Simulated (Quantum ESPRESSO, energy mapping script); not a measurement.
## Spin model of NiS from collinear orders

Aim: the exchange couplings of NiS from the energies of a few collinear orders, and the ordering temperature that they give.

Calculated with Quantum ESPRESSO 7.5; PBE with U = 6.9 eV on Ni d, ortho-atomic projectors; plane waves, U on orthogonalised atomic orbitals unless named otherwise, collinear spin, no spin–orbit coupling.

The database entry behind the starting cell differs from later determinations by our own check (about 0.4 % short), so it need not match the best structure at ambient conditions.

### Step 1. The structure

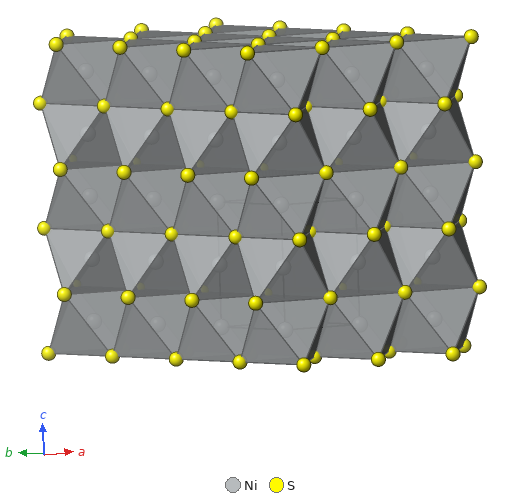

The cell as given, from a free direction (nickel light grey, sulfur yellow). 2×3×2 cells are drawn. Some periodic images of atoms are drawn too.

Coordinates:

```cif
data_structure
_symmetry_space_group_name_H-M 'P6_3/mmc'
_symmetry_Int_Tables_number 194
_cell_length_a 3.4250
_cell_length_b 3.4250
_cell_length_c 5.3400
_cell_angle_alpha 90.000
_cell_angle_beta 90.000
_cell_angle_gamma 120.000
_cell_volume 54.25
loop_
_atom_site_label
_atom_site_type_symbol
_atom_site_symmetry_multiplicity
_atom_site_Wyckoff_symbol
_atom_site_fract_x
_atom_site_fract_y
_atom_site_fract_z
_atom_site_occupancy
Ni1 Ni 2 a 0.00000 0.00000 0.00000 1
S1 S 2 c 0.33333 0.66667 0.25000 1
```

A Hubbard U penalises fractional filling of the shell. It raises the cost of virtual hops to the neighbours, so couplings that rest on such hops usually weaken. These runs use Quantum ESPRESSO.

### Step 2. Which atoms carry moments

One run in the crystal's own cell, under PBE with U = 5.1 eV on Ni d, ortho-atomic projectors, Quantum ESPRESSO with GBRV potentials, shows which elements keep a moment. Transition or f elements with 0.3 μB or more enter the spin model; moments induced on other atoms do not.

pw.in reads:

```
&control
  calculation = 'scf'
  prefix = 'pw'
  outdir = './tmp/'
  pseudo_dir = './pseudo/'
  verbosity = 'low'
/
&system
  ibrav = 0
  nat = 4
  ntyp = 2
  ecutwfc = 45
  ecutrho = 360
  nbnd = 38
  occupations = 'smearing'
  smearing = 'fd'
  degauss = 0.00367493
  nspin = 2
  starting_magnetization(1) = 0.1111
/
&electrons
  conv_thr = 1.0e-08
  electron_maxstep = 120
  mixing_beta = 0.3
  mixing_mode = 'plain'
/
ATOMIC_SPECIES
  Ni 58.6934 Ni.upf
  S 32.0600 S.upf
CELL_PARAMETERS angstrom
  3.42500000 0.00000000 0.00000000
  -1.71250000 2.96613701 0.00000000
  0.00000000 0.00000000 5.34000000
ATOMIC_POSITIONS crystal
  Ni 0.00000000 0.00000000 0.00000000
  Ni 0.00000000 0.00000000 0.50000000
  S 0.33333333 0.66666667 0.25000000
  S 0.66666667 0.33333333 0.75000000
K_POINTS automatic
  8 8 5 0 0 0
HUBBARD {ortho-atomic}
U Ni-3d 5.1
```

The run is started by

```
$ OMP_NUM_THREADS=1 mpirun -n 4 pw.x -nk 4 -in pw.in > pw.out
```

The program printed:

```text
Program PWSCF v.7.5 starts
[...]
unit-cell volume          =     366.0915 (a.u.)^3
     number of atoms/cell      =            4
[...]
number of electrons       =        48.00
     number of Kohn-Sham states=           38
     kinetic-energy cutoff     =      45.0000  Ry
     charge density cutoff     =     360.0000  Ry
     scf convergence threshold =      1.0E-08
[...]
Exchange-correlation=  SLA  PW   PBX  PBC
[...]
Hubbard projectors: ortho-atomic
     Hubbard parameters of DFT+U (Dudarev formulation) in eV:
[...]
atomic species   magnetization
[...]
24 Sym. Ops., with inversion, found (12 have fractional translation)
[...]
number of k points=    30  Fermi-Dirac smearing, width (Ry)=  0.0037
[...]
Number of occupied Hubbard levels =   16.0000
     Atomic wfc used for Hubbard projectors are orthogonalized
[...]
iteration #  1     ecut=    45.00 Ry     beta= 0.30
[...]
Number of occupied Hubbard levels =    3.6232
     total energy              =    -705.03316971 Ry
     estimated scf accuracy    <      92.83982998 Ry
     total magnetization       =     1.09 Bohr mag/cell
     absolute magnetization    =     1.51 Bohr mag/cell
     iteration #  2     ecut=    45.00 Ry     beta= 0.30
[...]
total energy              =    -732.52844604 Ry
     estimated scf accuracy    <      33.94638306 Ry
     total magnetization       =     0.15 Bohr mag/cell
     absolute magnetization    =     0.18 Bohr mag/cell
     iteration #  3     ecut=    45.00 Ry     beta= 0.30
[...]
total energy              =    -733.22234864 Ry
     estimated scf accuracy    <       7.73763718 Ry
     total magnetization       =     0.29 Bohr mag/cell
     absolute magnetization    =     0.34 Bohr mag/cell
[...]
total energy              =    -734.49729918 Ry
[...]
iteration # 31     ecut=    45.00 Ry     beta= 0.30
[...]
total energy              =    -734.49729920 Ry
     estimated scf accuracy    <       0.00000002 Ry
     total magnetization       =     3.71 Bohr mag/cell
     absolute magnetization    =     3.73 Bohr mag/cell
     iteration # 32     ecut=    45.00 Ry     beta= 0.30
[...]
Magnetic moment per site  (integrated on atomic sphere of radius R)
     atom   1 (R=0.287)  charge= 16.3381  magn=  1.4704
     atom   2 (R=0.287)  charge= 16.3381  magn=  1.4704
[...]
0.000 -0.505  0.502  0.676 -0.189
[...]
occupation matrix ns (before diag.):
[...]
SPIN  2
     eigenvalues:
[...]
eigenvectors (columns):
[...]
occupation matrix ns (before diag.):
[...]
------------------------ ATOM    2 ------------------------
     Tr[ns(  2)] (up, down, total) =   4.92944  3.49792  8.42736
     Atomic magnetic moment for atom   2 =   1.43152
     SPIN  1
     eigenvalues:
[...]
eigenvectors (columns):
[...]
occupation matrix ns (before diag.):
[...]
SPIN  2
     eigenvalues:
[...]
eigenvectors (columns):
[...]
occupation matrix ns (before diag.):
[...]
-0.000  0.524 -0.000  0.000  0.328
      -0.000 -0.000  0.524  0.328 -0.000
[... cut ...]
     7.4339   7.4816   7.5702   7.6168   8.0534   8.2817   9.4790  10.1832
    10.8119  10.8922  15.3531  19.6522  20.6040  21.0368  21.8225  22.0981
    22.2581  25.7157  25.8578  25.9056  26.9562  27.2941
          k = 0.2500 0.5774 0.1283 (  1870 PWs)   bands (ev):
   -92.1849 -92.1816 -52.5819 -52.5811 -52.5781 -52.5773 -52.5626 -52.5214
[...]
22.8603  24.0615  25.6877  26.9075  27.2136  27.3294
          k = 0.2500 0.5774 0.2566 (  1872 PWs)   bands (ev):
[...]
23.1285  23.2991  25.5365  26.0854  28.6789  29.1144
 ------ SPIN DOWN ----------
          k = 0.0000 0.0000 0.0000 (  1833 PWs)   bands (ev):
[...]
k = 0.0000-0.5774 0.0000 (  1882 PWs)   bands (ev):
[...]
k = 0.0000-0.5774 0.1283 (  1872 PWs)   bands (ev):
[...]
k = 0.0000-0.5774 0.2566 (  1868 PWs)   bands (ev):
[...]
k = 0.2500 0.5774 0.1283 (  1870 PWs)   bands (ev):
[...]
23.2378  24.4440  26.0437  27.2436  27.6116  27.7197
          k = 0.2500 0.5774 0.2566 (  1872 PWs)   bands (ev):
[...]
8.7667   8.9956   9.6091   9.6946   9.7490   9.8008  13.1245  13.2504
    15.0372  15.3130  17.8582  18.8141  19.1003  20.2129  21.4112  21.9286
    23.4917  23.6644  25.8815  26.4212  29.0999  29.5398
     the Fermi energy is    12.8249 ev
!    total energy              =    -734.49729922 Ry
     estimated scf accuracy    <          1.7E-09 Ry
     smearing contrib. (-TS)   =      -0.00100864 Ry
     internal energy E=F+TS    =    -734.49629058 Ry
     The total energy is F=E-TS. E is the sum of the following terms:
     one-electron contribution =    -516.95816346 Ry
     hartree contribution      =     283.02373409 Ry
     xc contribution           =     -88.36597072 Ry
     ewald contribution        =    -412.40287968 Ry
     Hubbard energy            =       0.20698919 Ry
     total magnetization       =     3.71 Bohr mag/cell
     absolute magnetization    =     3.73 Bohr mag/cell
     convergence has been achieved in  32 iterations
=------------------------------------------------------------------------------=
   JOB DONE.
=------------------------------------------------------------------------------=
```

Wall time 70 s (4 MPI ranks of Arm Neoverse V1, shared host); peak memory 0.49 GiB.

Spin moment in the sphere by atom:

```
atom  spin moment in the sphere (μB)
 Ni1                            1.47
 Ni2                            1.47
  S3                            0.27
  S4                            0.27
```

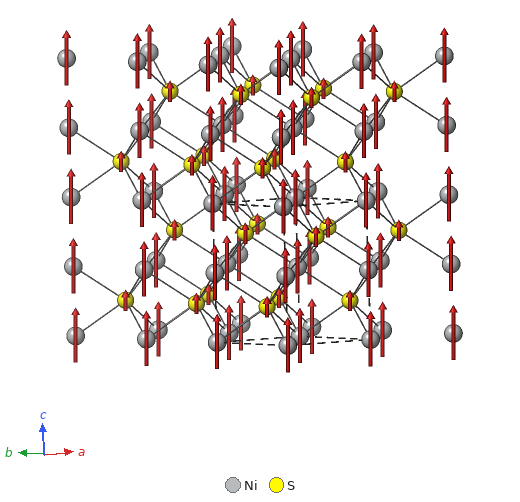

Spin moment in the sphere as arrows, the longest 1.47 μB. Up and down stand for the sign. Arrows give size and sign along the axis of quantisation, drawn up and down the page. Each arrow also spans its atom, so small moments look longer than they are. Bonds to atoms that aren't drawn are left out. 2×3×2 cells are drawn. Some periodic images of atoms are drawn too.

The run ends ferromagnetic; Ni carries the moments.

### Step 3. Parallel start in cell A (4 atoms)

Each cell gets its own parallel run on the same mesh, so that most of the mesh error cancels in the differences.

The potential files are GBRV's for PBE; pw.x takes the functional from them.

Edit pw.in of step 2 so:

```diff
@@ -39,4 +39,4 @@
 K_POINTS automatic
-  8 8 5 0 0 0
+  11 11 7 0 0 0
 HUBBARD {ortho-atomic}
-U Ni-3d 5.1
+U Ni-3d 6.9
```

The program printed:

```text
[banner, memory and clock lines left out]
Program PWSCF v.7.5 starts
[...]
unit-cell volume          =     366.0915 (a.u.)^3
     number of atoms/cell      =            4
[...]
number of electrons       =        48.00
     number of Kohn-Sham states=           38
     kinetic-energy cutoff     =      45.0000  Ry
     charge density cutoff     =     360.0000  Ry
     scf convergence threshold =      1.0E-08
[...]
Exchange-correlation=  SLA  PW   PBX  PBC
[...]
Hubbard projectors: ortho-atomic
     Hubbard parameters of DFT+U (Dudarev formulation) in eV:
[...]
atomic species   magnetization
[...]
24 Sym. Ops., with inversion, found (12 have fractional translation)
[...]
number of k points=    64  Fermi-Dirac smearing, width (Ry)=  0.0037
[...]
Number of occupied Hubbard levels =   16.0000
     Atomic wfc used for Hubbard projectors are orthogonalized
[...]
iteration #  1     ecut=    45.00 Ry     beta= 0.30
[...]
Number of occupied Hubbard levels =    4.1243
     total energy              =    -706.54341813 Ry
     estimated scf accuracy    <      88.88214289 Ry
     total magnetization       =     1.75 Bohr mag/cell
     absolute magnetization    =     2.07 Bohr mag/cell
     iteration #  2     ecut=    45.00 Ry     beta= 0.30
[...]
total energy              =    -731.92075505 Ry
     estimated scf accuracy    <      33.11473048 Ry
     total magnetization       =     0.22 Bohr mag/cell
     absolute magnetization    =     0.23 Bohr mag/cell
     iteration #  3     ecut=    45.00 Ry     beta= 0.30
[...]
total energy              =    -733.01497027 Ry
     estimated scf accuracy    <       7.16707432 Ry
     total magnetization       =     0.48 Bohr mag/cell
     absolute magnetization    =     0.50 Bohr mag/cell
     iteration #  4     ecut=    45.00 Ry     beta= 0.30
[...]
total energy              =    -734.06297129 Ry
     estimated scf accuracy    <       0.92567253 Ry
     total magnetization       =     1.77 Bohr mag/cell
     absolute magnetization    =     1.79 Bohr mag/cell
     iteration #  5     ecut=    45.00 Ry     beta= 0.30
[...]
total energy              =    -733.74225438 Ry
     estimated scf accuracy    <       5.42752773 Ry
     total magnetization       =     0.50 Bohr mag/cell
     absolute magnetization    =     0.55 Bohr mag/cell
     iteration #  6     ecut=    45.00 Ry     beta= 0.30
[...]
total energy              =    -734.43438347 Ry
     estimated scf accuracy    <       0.11971948 Ry
     total magnetization       =     2.38 Bohr mag/cell
     absolute magnetization    =     2.39 Bohr mag/cell
     iteration #  7     ecut=    45.00 Ry     beta= 0.30
[...]
total energy              =    -734.38712171 Ry
     estimated scf accuracy    <       1.33953127 Ry
     total magnetization       =     3.66 Bohr mag/cell
     absolute magnetization    =     3.67 Bohr mag/cell
     iteration #  8     ecut=    45.00 Ry     beta= 0.30
[...]
total energy              =    -734.38810165 Ry
     estimated scf accuracy    <       0.44052967 Ry
     total magnetization       =     3.41 Bohr mag/cell
     absolute magnetization    =     3.41 Bohr mag/cell
     iteration #  9     ecut=    45.00 Ry     beta= 0.30
[...]
total energy              =    -734.44406779 Ry
     estimated scf accuracy    <       0.13591799 Ry
     total magnetization       =     3.88 Bohr mag/cell
     absolute magnetization    =     3.88 Bohr mag/cell
     iteration # 10     ecut=    45.00 Ry     beta= 0.30
[...]
total energy              =    -734.41734368 Ry
     estimated scf accuracy    <       0.14468966 Ry
     total magnetization       =     4.00 Bohr mag/cell
     absolute magnetization    =     4.02 Bohr mag/cell
[...]
total energy              =    -734.43317293 Ry
[...]
iteration # 17     ecut=    45.00 Ry     beta= 0.30
[...]
total energy              =    -734.43317375 Ry
     estimated scf accuracy    <       0.00000050 Ry
     total magnetization       =     4.00 Bohr mag/cell
     absolute magnetization    =     4.01 Bohr mag/cell
     iteration # 18     ecut=    45.00 Ry     beta= 0.30
[...]
total energy              =    -734.43317397 Ry
     estimated scf accuracy    <       0.00000005 Ry
     total magnetization       =     4.00 Bohr mag/cell
     absolute magnetization    =     4.01 Bohr mag/cell
     iteration # 19     ecut=    45.00 Ry     beta= 0.30
[...]
total energy              =    -734.43317403 Ry
     estimated scf accuracy    <       0.00000002 Ry
     total magnetization       =     4.00 Bohr mag/cell
     absolute magnetization    =     4.01 Bohr mag/cell
     iteration # 20     ecut=    45.00 Ry     beta= 0.30
[...]
total energy              =    -734.43317405 Ry
     estimated scf accuracy    <       0.00000001 Ry
     total magnetization       =     4.00 Bohr mag/cell
     absolute magnetization    =     4.01 Bohr mag/cell
     iteration # 21     ecut=    45.00 Ry     beta= 0.30
[...]
Magnetic moment per site  (integrated on atomic sphere of radius R)
     atom   1 (R=0.287)  charge= 16.2902  magn=  1.6196
     atom   2 (R=0.287)  charge= 16.2902  magn=  1.6196
     atom   3 (R=0.287)  charge=  4.1830  magn=  0.2611
     atom   4 (R=0.287)  charge=  4.1830  magn=  0.2611
     End of self-consistent calculation
     =================== HUBBARD OCCUPATIONS ===================
     ------------------------ ATOM    1 ------------------------
     Tr[ns(  1)] (up, down, total) =   4.95533  3.36936  8.32468
     Atomic magnetic moment for atom   1 =   1.58597
     SPIN  1
     eigenvalues:
       0.986  0.992  0.992  0.993  0.993
     eigenvectors (columns):
      -1.000 -0.000  0.000 -0.000  0.000
      -0.000 -0.327  0.134  0.038 -0.935
      -0.000  0.134  0.327  0.935  0.038
      -0.000 -0.354 -0.866  0.353  0.014
      -0.000  0.866 -0.354  0.014 -0.353
     occupation matrix ns (before diag.):
       0.986 -0.000 -0.000 -0.000 -0.000
      -0.000  0.993 -0.000  0.000  0.000
      -0.000 -0.000  0.993  0.000 -0.000
      -0.000  0.000  0.000  0.992  0.000
[...]
SPIN  2
     eigenvalues:
[...]
eigenvectors (columns):
[...]
occupation matrix ns (before diag.):
[...]
------------------------ ATOM    2 ------------------------
     Tr[ns(  2)] (up, down, total) =   4.95533  3.36936  8.32468
     Atomic magnetic moment for atom   2 =   1.58597
     SPIN  1
     eigenvalues:
[...]
eigenvectors (columns):
[...]
occupation matrix ns (before diag.):
[...]
SPIN  2
     eigenvalues:
[...]
eigenvectors (columns):
[...]
occupation matrix ns (before diag.):
       0.978 -0.000 -0.000 -0.000 -0.000
      -0.000  0.473 -0.000  0.000  0.365
      -0.000 -0.000  0.473  0.365 -0.000
      -0.000  0.000  0.365  0.723  0.000
      -0.000  0.365 -0.000  0.000  0.723
     Number of occupied Hubbard levels =   16.6494
     Number of k-points >= 100: set verbosity='high' to print the bands.
     the Fermi energy is    13.1359 ev
!    total energy              =    -734.43317409 Ry
     estimated scf accuracy    <          4.8E-09 Ry
     smearing contrib. (-TS)   =      -0.00006320 Ry
     internal energy E=F+TS    =    -734.43311089 Ry
     The total energy is F=E-TS. E is the sum of the following terms:
     one-electron contribution =    -515.96995179 Ry
     hartree contribution      =     282.09765278 Ry
     xc contribution           =     -88.37714525 Ry
     ewald contribution        =    -412.40287968 Ry
     Hubbard energy            =       0.21921305 Ry
     total magnetization       =     4.00 Bohr mag/cell
     absolute magnetization    =     4.01 Bohr mag/cell
     convergence has been achieved in  21 iterations
```

Run time: 92 s. Hardware: 4 MPI ranks; peak memory 0.58 GiB; 6.1 min of CPU time.

Spin moment in the sphere by atom:

| atom | spin moment in the sphere (μB) |
| --- | --- |
| Ni1 | 1.62 |
| Ni2 | 1.62 |
| S3 | 0.26 |
| S4 | 0.26 |

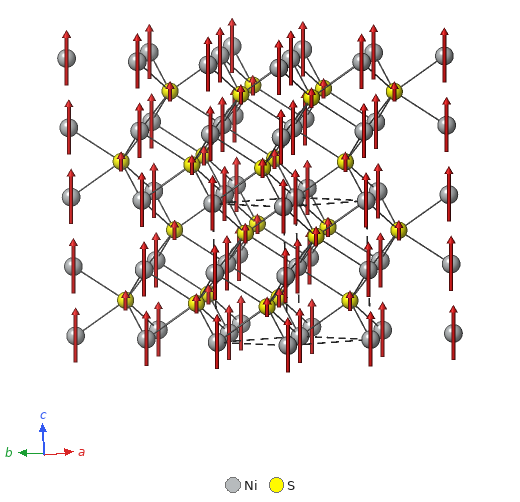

Spin moment in the sphere as arrows, the longest 1.62 μB. Up and down stand for the sign. Arrows give size and sign along the axis of quantisation, drawn up and down the page. Each arrow also spans its atom, so small moments look longer than they are. Bonds to atoms that aren't drawn are left out. 2×3×2 cells are drawn. Some periodic images of atoms are drawn too.

The run ends ferromagnetic.

(Continued in part 2 of 2.)

[Logs and program files are shortened in this print: banners, set-up blocks, solver, clock and traceback lines can be left out without a mark of their own.]

[Logs are printed without paths, hosts, clocks, repeated set-up lines and the standing remarks that a program may print on its own settings, such as how far it seeks lower states.]

[Hosts, paths, dates, database ids (printed as entryN), source tags and the programs' standing remarks are cut or masked in the printed files.]

[Where a cell is said to come from a database of computed structures, the database is the Materials Project.]
